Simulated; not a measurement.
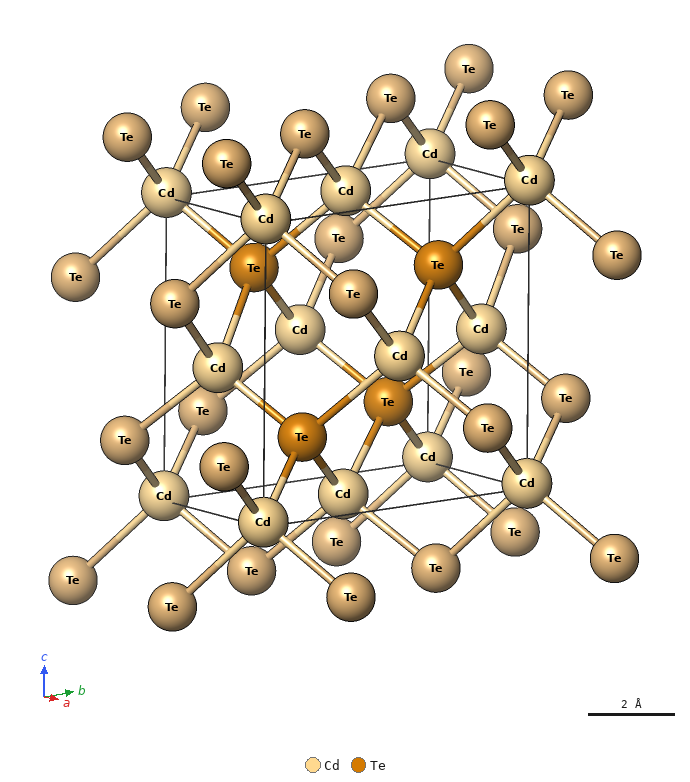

**Figure 1.** The structure (ball-and-stick view of the cell of the calculation, set on other vectors, seen slightly off an axis; neighbours outside the cell are drawn fainter). Near neighbours in the crystal (not all of them lie inside the picture): Cd has 4 Te at 2.68 to 3.23 Å; Te has 4 Cd at 2.68 to 3.23 Å.

**Run report: CdTe, single-point calculation**

CdTe (8 atoms in the cell), computed with DFT r2SCAN, scalar-relativistic, plane waves, PAW, no spin polarisation.

The structure derives from an entry of the Crystallography Open Database. It belongs to a series of runs on one base structure; here: all atoms moved at random (sigma 0.06 A a component), cell strained at random (sigma 0.05). Figures and captions count atoms from 1; the log counts them from 0 in places.

Input:
```yaml
crystal:
  lattice:
    - [7.150747918, 0.0703018196, 0.3706541188]
    - [-0.0703018196, -6.3570123413, -0.1860795493]
    - [-0.3706541188, -0.1860795493, -6.5208788185]
  atoms:
    - { symbol: Cd, position: [0.001578643, 0.5078959678, 0.505519734] }
    - { symbol: Cd, position: [0.5005637065, -0.015495291, 0.494103314] }
    - { symbol: Cd, position: [0.4808459415, 0.4969736476, -0.0100912257] }
    - { symbol: Cd, position: [0.0157192009, 0.0023802952, -0.000674777] }
    - { symbol: Te, position: [0.7581258949, 0.7608421771, 0.7556964763] }
    - { symbol: Te, position: [0.2441007449, 0.2515242923, 0.7597951914] }
    - { symbol: Te, position: [0.2520151482, 0.7483071645, 0.246113362] }
    - { symbol: Te, position: [0.7470507201, 0.2475717464, 0.249537925] }
basis:
  ecutwfc: 300.0
kpoints:
  mp_grid: { grid: [2, 2, 2] }
hamiltonian:
  xc: r2scan
scf:
  occupations: { method: gaussian, width: 0.05 }
output:
  forces: true
  stress: true
  eigenvalues: true
```

Launched with:
```bash
dft run input.yaml --threads 1 --pin off --max-ram 2560MiB --backend cpu --events-out ev --progress --plain --runs-dir out
```

Log:
```
Warning: basis.ecutwfc = 300 eV is below the records' recommended 500 eV, and the density's cutoff is lower with it unless basis.ecutrho_ratio is high enough to keep the records' density cutoff: compare with a run at a higher cutoff
Engine: dft, x86_64-unknown-linux-gnu
Pseudopotentials: kind: paw
Pseudopotential: Cd, paw, valence charge 20, recommended cutoff 500 eV (meta_gga), Cd.paw
Pseudopotential: Te, paw, valence charge 16, recommended cutoff 500 eV (meta_gga), Te.paw
Functional definition: r2SCAN
  parameter k0 = 0.174
  parameter k1 = 0.065
  parameter a1 = 4.9479
  exchange = r2scan_x(k0 = k0, k1 = k1, a1 = a1)
  correlation = r2scan_c
Crystal: 8 atoms, lattice volume = 295.279 Å³
Basis set: ecut = 300 eV, 3493 PW (Γ), exchange–correlation on 180×144×160 points (64 copies of the dense FFT grid, shifted against one another)
Bands: 87, of which v1, the nominal top of the filled ones, is band 72 counted from 1 (71 counted from 0)
Symmetry: 1 space group operations
Space group: P1 (ITA 1), of the structure as read, at distance tolerance 6.7e-5 Å
k-points: 8
Non-local potential: Cd, projectors of the file, l = 0: 3, l = 1: 2, l = 2: 2, l = 3: 1
Non-local potential: Te, projectors of the file, l = 0: 2, l = 1: 2, l = 2: 2, l = 3: 2
PAW form: soft (Blöchl's): semilocal exchange-correlation on the pseudo side does not see the compensation charge
PAW frozen core: Cd, regenerated for the run's functional (the file was generated under x = pbe(κ = 0.804, μ = 0.2195149727645171), c = pbe(β = 0.06672455060314922))
PAW frozen core: Te, regenerated for the run's functional (the file was generated under x = pbe(κ = 0.804, μ = 0.2195149727645171), c = pbe(β = 0.06672455060314922))
PAW one-centre angular grid: Cd, 590 points (default); XC on 160 Gauss nodes
PAW one-centre angular grid: Te, 590 points (default); XC on 160 Gauss nodes
Initial density: superposition of atomic densities (neutral atoms: chi_scale 0, normalization atom), corrected by the library's trained network
Initial wavefunctions: pseudopotential atomic-orbital guess
Functional: x = r2scan, c = r2scan; τ floored in thin density (d = 2e-4 eV/Å³)
SCF iter   1: F=—  HF=-61054.743929 eV  |F-HF|=—  |Δ(HF+E_count)|=         —  Δρ=5.26e-3  dr2=3.66e-2  dr2_τ=5.99e-2  ethr=1.77e-3  ⟨swp⟩=6.1  Hψ=2546  notcnv=0  defer=12
preconditioner: auto → Resta (q_TF=auto, 2.421 Å⁻¹)  ε∞=3.5  [insulator: Δε(μ)=0.805 eV  Ē_g=11.596 eV  σ=0.050 eV  W_gap=1.00  n_scr=76 (ndim 8)  ℏωp=18.3 eV  f_vac=0.209  D(μ)=0.00/eV (n_scr^D=0)  ε∞_Penn≈3.5]
SCF iter   2: F=—  HF=-61054.776749 eV  |F-HF|=—  |Δ(HF+E_count)|=   3.28e-2  Δρ=2.88e-3  dr2=1.21e-2  dr2_τ=2.72e-3  ethr=2.54e-5  ⟨swp⟩=2.0  Hψ=1139  notcnv=0  defer=77
SCF iter   3: F=—  HF=-61054.784600 eV  |F-HF|=—  |Δ(HF+E_count)|=   7.85e-3  Δρ=6.32e-4  dr2=1.46e-3  dr2_τ=9.70e-5  ethr=8.41e-6  ⟨swp⟩=2.0  Hψ=1015  notcnv=0  defer=45
automatic band count: iteration 3 solves 83 bands in place of 87: the levels show a gap, and the empty bands left out lie too high to hold charge; the band table lists the bands solved (type scf.n_extra_bands for more)
SCF iter   4: F=—  HF=-61054.784920 eV  |F-HF|=—  |Δ(HF+E_count)|=   3.19e-4  Δρ=1.97e-4  dr2=1.66e-4  dr2_τ=4.41e-6  ethr=1.02e-6  ⟨swp⟩=2.0  Hψ=904  notcnv=0  defer=45
SCF iter   5: F=—  HF=-61054.785003 eV  |F-HF|=—  |Δ(HF+E_count)|=   8.32e-5  Δρ=6.40e-5  dr2=1.65e-5  dr2_τ=4.16e-7  ethr=1.15e-7  ⟨swp⟩=2.0  Hψ=1022  notcnv=0  defer=45
SCF iter   6: F=—  HF=-61054.785086 eV  |F-HF|=—  |Δ(HF+E_count)|=   8.26e-5  Δρ=1.86e-5  dr2=1.49e-6  dr2_τ=3.24e-8  ethr=1.15e-8  ⟨swp⟩=2.0  Hψ=893  notcnv=0  defer=45
SCF iter   7: F=—  HF=-61054.785087 eV  |F-HF|=—  |Δ(HF+E_count)|=   8.52e-7  Δρ=6.01e-6  dr2=1.78e-7  dr2_τ=2.40e-9  ethr=1.04e-9  ⟨swp⟩=2.1  Hψ=997  notcnv=0  defer=45
SCF iter   8: F=-61054.785087 eV  HF=-61054.785087 eV  |F-HF|=6.30e-9  |Δ(HF+E_count)|=   1.28e-8  Δρ=1.48e-6  dr2=8.19e-9  dr2_τ=1.52e-10  ethr=6.94e-11  ⟨swp⟩=9.1  Hψ=2530  notcnv=0
SCF 1 converged in 8 iterations: F = -61054.785087 eV  dr2 = 8.19e-9
  greatest PAW one-centre occupation: 1.002 electrons in one spin orbital (limit 2), on the Cd atom at site 1 (counted from 0), in its partial waves of l = 1
```

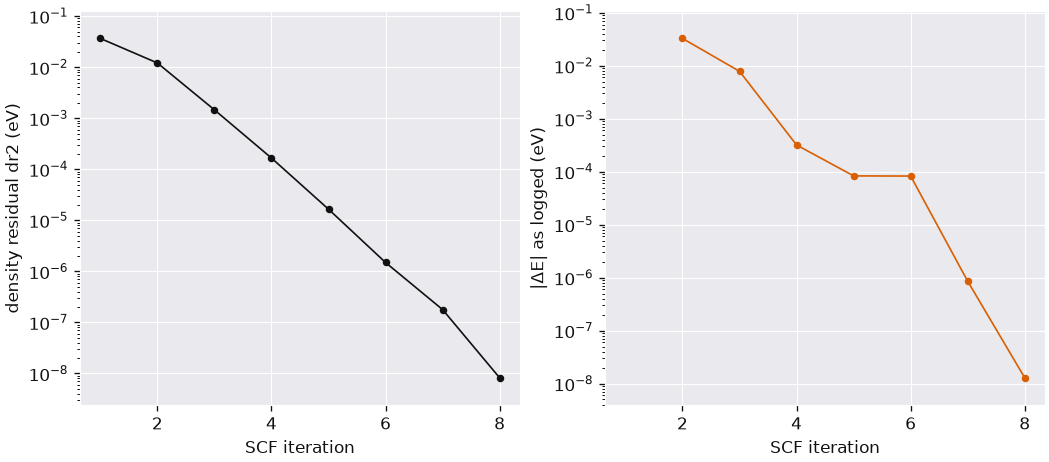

**Figure 2.** Convergence of the self-consistent field: density residual dr2 and size of the energy change against the SCF iteration. The residual falls at every step.

```
SCF converged after 8 iterations
Free energy (F): -61054.785087 eV
Harris-Foulkes:  -61054.785087 eV  (|F-HF|=6.30e-9)
Internal energy: -61054.785087 eV  (E = F + TS)
E sigma→0 (E₀):  -61054.785087 eV
Fermi energy:    6.776658 eV
--- Per-component energies (eV) ---
  E_band       = -3446.644643
  E_kinetic    = 2749.947928
  E_local      = -22500.193122  (includes V_loc(G=0)·N_el)
  E_nonlocal   = -1108.303517
  E_hartree    = 11281.522555
  E_xc         = -1132.824132
  E_vxc        = -1429.270922  (∫ρ·V_xc dr)
  E_paw        = -35173.001761  (= ΣΔE_a)
  E_vpaw       = -3819.030146  (= ΣTr[D̂ρ^β])
  E_aug_tail   = -0.009406  (compensation charges beyond the density's cutoff)
  E_vtau       = 97.167552  (kinetic-family band-sum trace: ∫τ·v_τ [+ j·A + Jᵃ·Aᵃ] dr)
  E_ewald      = -15170.803970
  E_core_change = -1.119661  (= ΣΔE_core)
  E_smearing   = -0.000000  (= −TS)
  E_closure    = -0.000000  (closes the sum)
  Σ components = -61054.785087   (vs F -61054.785087, Δ=0.00e0)
--- Forces (eV/Å), atoms counted from 1 ---
  atom   1  Cd    -0.49379441    -0.19587758     0.21576923
  atom   2  Cd     0.10558345    -0.61298384     0.05225603
  atom   3  Cd     0.74175121    -0.52959839    -0.46454465
  atom   4  Cd    -0.71672851    -0.50538826    -0.07895578
  atom   5  Te    -0.03559964     0.69485120    -0.10591589
  atom   6  Te     0.10735842     0.50809852     0.69046220
  atom   7  Te     0.15100526     0.66342657    -0.30142320
  atom   8  Te     0.14043507    -0.02251399    -0.00763742
  max |Σ_I F_I| component: 1.42e-5 eV/Å
--- Stress (GPa, compression-positive) ---
       -1.796888      -0.502325      -2.965558
       -0.502325       0.258854      -1.379072
       -2.965558      -1.379072       0.199968
  P = ⅓ Tr σ = -0.4460 GPa (-4.460 kbar)
--- Band table (eV; the first three rows and the last of 8) ---
  k-point 0: bands = ["-98.8415", "-98.8293", "-98.8261", "-98.7790", "-58.9968", "-58.9927", "-58.9882", "-58.9832", "-58.9740", "-58.9709", "-58.9696", "-58.9561", "-58.9521", "-58.9335", "-58.9247", "-58.9102", "-30.6433", "-30.6401", "-30.6282", "-30.6252", "-30.6170", "-30.6151", "-30.6110", "-30.5996", "-30.5813", "-30.5791", "-30.4457", "-30.4435", "-30.4298", "-30.4002", "-30.3962", "-30.2710", "-30.2677", "-30.2663", "-30.2454", "-30.2393", "-5.0992", "-4.7654", "-4.5615", "-4.2604", "-2.4241", "-2.3667", "-2.3019", "-2.2918", "-2.2640", "-2.2281", "-2.2206", "-2.1962", "-2.1867", "-2.1748", "-2.1690", "-2.1415", "-2.1339", "-2.1276", "-2.1126", "-2.0834", "-2.0732", "-1.7491", "-1.6372", "-1.5696", "1.8267", "2.2317", "2.4140", "4.0613", "4.3765", "4.5076", "4.6466", "4.7254", "4.9987", "5.8124", "6.0816", "6.3720", "7.1813", "8.5049", "8.9348", "8.9781", "9.3115", "9.4329", "9.8674", "10.7614", "11.4030", "11.9390", "13.9245"]
  k-point 1: bands = ["-98.8415", "-98.8293", "-98.8261", "-98.7790", "-58.9968", "-58.9926", "-58.9879", "-58.9832", "-58.9737", "-58.9709", "-58.9693", "-58.9560", "-58.9520", "-58.9333", "-58.9246", "-58.9101", "-30.6436", "-30.6397", "-30.6272", "-30.6250", "-30.6162", "-30.6139", "-30.6105", "-30.5993", "-30.5805", "-30.5785", "-30.4457", "-30.4436", "-30.4287", "-30.3991", "-30.3957", "-30.2706", "-30.2676", "-30.2655", "-30.2443", "-30.2389", "-4.9342", "-4.8817", "-4.5578", "-4.2953", "-2.3735", "-2.3417", "-2.3009", "-2.2704", "-2.2534", "-2.2363", "-2.2144", "-2.2124", "-2.1945", "-2.1796", "-2.1583", "-2.1470", "-2.1401", "-2.1257", "-2.0930", "-2.0895", "-2.0346", "-2.0200", "-1.6195", "-1.6056", "2.1768", "2.3637", "3.6617", "3.7092", "4.0884", "4.1381", "4.2482", "4.3748", "5.0084", "5.0546", "5.2711", "5.3102", "9.1093", "9.1577", "9.7466", "9.8818", "10.1267", "10.3775", "11.2958", "11.5073", "12.2946", "12.4513", "12.5185"]
  k-point 2: bands = ["-98.8415", "-98.8293", "-98.8261", "-98.7790", "-58.9969", "-58.9928", "-58.9878", "-58.9833", "-58.9737", "-58.9709", "-58.9693", "-58.9561", "-58.9520", "-58.9335", "-58.9245", "-58.9101", "-30.6431", "-30.6400", "-30.6276", "-30.6248", "-30.6162", "-30.6141", "-30.6112", "-30.6003", "-30.5805", "-30.5786", "-30.4459", "-30.4433", "-30.4289", "-30.3995", "-30.3962", "-30.2706", "-30.2681", "-30.2654", "-30.2446", "-30.2393", "-4.9137", "-4.9056", "-4.5515", "-4.2947", "-2.3922", "-2.3599", "-2.3027", "-2.2528", "-2.2395", "-2.2285", "-2.2175", "-2.2014", "-2.1933", "-2.1872", "-2.1625", "-2.1469", "-2.1419", "-2.1286", "-2.0989", "-2.0820", "-2.0229", "-2.0022", "-1.6193", "-1.6070", "2.1197", "2.2586", "3.6724", "3.7186", "4.1386", "4.1878", "4.2742", "4.3589", "4.8140", "4.9501", "5.2815", "5.4515", "9.0224", "9.1032", "9.9046", "10.0098", "10.4647", "10.5613", "11.2631", "11.3383", "12.3411", "12.4146", "12.5385"]
  k-point 7: bands = ["-98.8415", "-98.8293", "-98.8261", "-98.7790", "-58.9969", "-58.9927", "-58.9881", "-58.9833", "-58.9740", "-58.9710", "-58.9696", "-58.9562", "-58.9522", "-58.9335", "-58.9248", "-58.9103", "-30.6436", "-30.6401", "-30.6286", "-30.6255", "-30.6166", "-30.6147", "-30.6118", "-30.6004", "-30.5813", "-30.5794", "-30.4461", "-30.4437", "-30.4299", "-30.3998", "-30.3970", "-30.2710", "-30.2685", "-30.2661", "-30.2450", "-30.2401", "-4.9186", "-4.8565", "-4.5749", "-4.3010", "-2.3995", "-2.3732", "-2.3250", "-2.2869", "-2.2774", "-2.2504", "-2.2426", "-2.2232", "-2.1611", "-2.1450", "-2.1383", "-2.1345", "-2.1217", "-2.1064", "-2.0896", "-2.0717", "-1.8817", "-1.8002", "-1.7484", "-1.6906", "1.8466", "2.0392", "2.2185", "2.3026", "5.0306", "5.0820", "5.2931", "5.4191", "5.5239", "5.5844", "5.8035", "6.1113", "7.8690", "8.0287", "8.3458", "8.5517", "11.0699", "11.3209", "11.4059", "11.8119", "12.0991", "12.2606", "12.3898"]
```

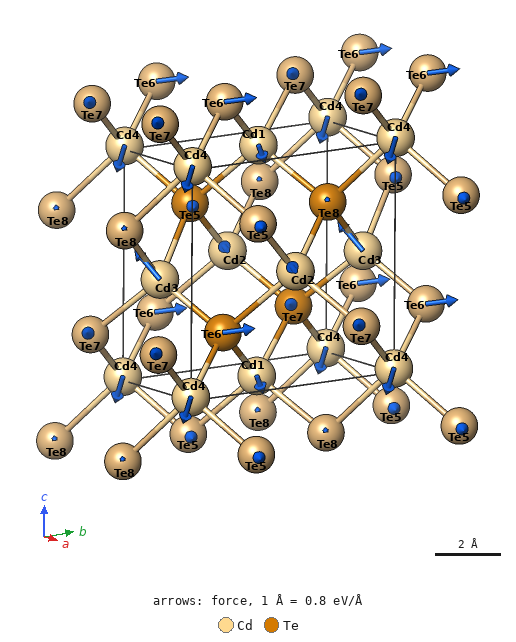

**Figure 3.** Forces on the atoms as blue arrows (ball-and-stick view of the cell of the calculation, set on other vectors, seen slightly off an axis; neighbours outside the cell are drawn fainter; atoms are numbered from 1 in the order of the input). The largest act on Cd3 (1.02 eV/Å); Cd4 (0.88 eV/Å); Te6 (0.86 eV/Å); Te7 (0.74 eV/Å), among others. The geometry is not a stationary point of this energy.

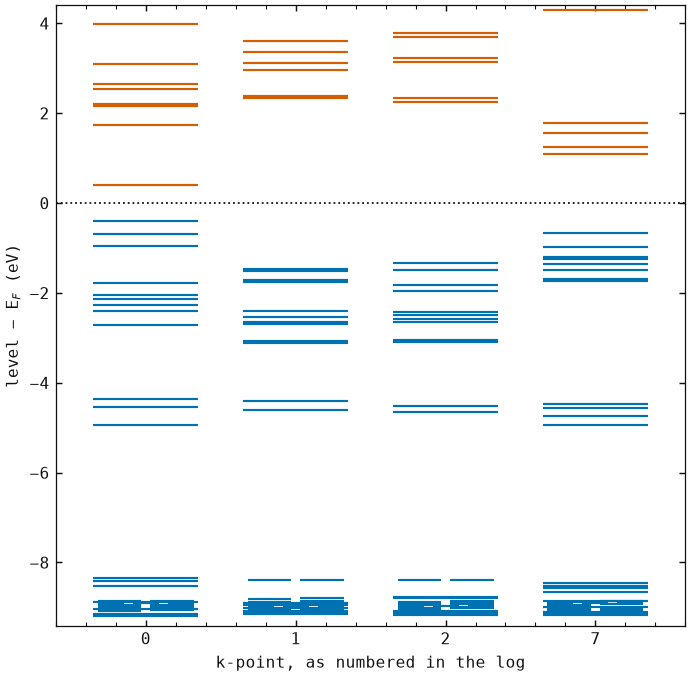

**Figure 4.** Kohn–Sham levels near the Fermi level (dotted) at the few k-points that the log prints; levels within 0.02 eV of each other stand side by side. Among these points the highest filled and lowest empty levels are 0.81 eV apart, which is the gap on the mesh.

Summary:

| quantity | value |
| --- | --- |
| outcome | converged |
| space group (tolerance 0.01 Å) | P1 (1) |
| electrons treated | 144 |
| free energy | −61054.7851 eV |
| Fermi energy | 6.777 eV |
| gap on the k-point mesh | 0.81 eV |
| pressure | −0.45 GPa |
| largest force (length of the vector) | 1.023 eV/Å |
| hardware | 1 thread of Intel Xeon @ 2.50GHz (Skylake/Cascade Lake), 32 GiB of memory available, shared host |
| wall time | 16 s |
| peak memory | 0.76 GiB |

Remarks:

The program warns: the cutoff is below the recommended one.
